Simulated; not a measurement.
# How much light does one layer of PtS₂ absorb?

A sheet of PtS₂, a = 3.575 Å in the plane. Its cell was built from a single layer of PtSe₂, with all Se replaced by S. The response was computed with PBE, for independent particles, on a mesh of 12 × 12 × 1 k-points, with Gaussian lines of 0.33 eV full width. The curve is for a free sheet in a vacuum, with light falling on it at a right angle.

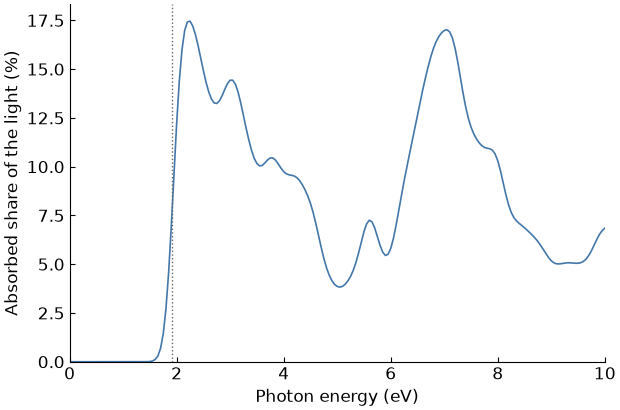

The dotted line marks the smallest vertical gap on the mesh, 1.91 eV. In the range drawn absorption is strongest at 2.2 eV, where the sheet takes up 17.5 % of the light.

Weak waves in the curves can still stem from the k-mesh. The attraction between electron and hole, which binds excitons especially strongly in sheets, is left out. Local fields are left out too. Two errors of the gap work against each other: PBE as a rule makes it too small, and leaving out spin–orbit coupling, which is sizeable for Pt, as a rule makes it too large.

Cost of the run (SCF and optical response, PBE, PtS2, 3 atoms, k-mesh 10×10×1, cutoff 420 eV, dense mesh 12×12×1): 19 s of wall time on 4 threads of Arm Neoverse V1, shared host.
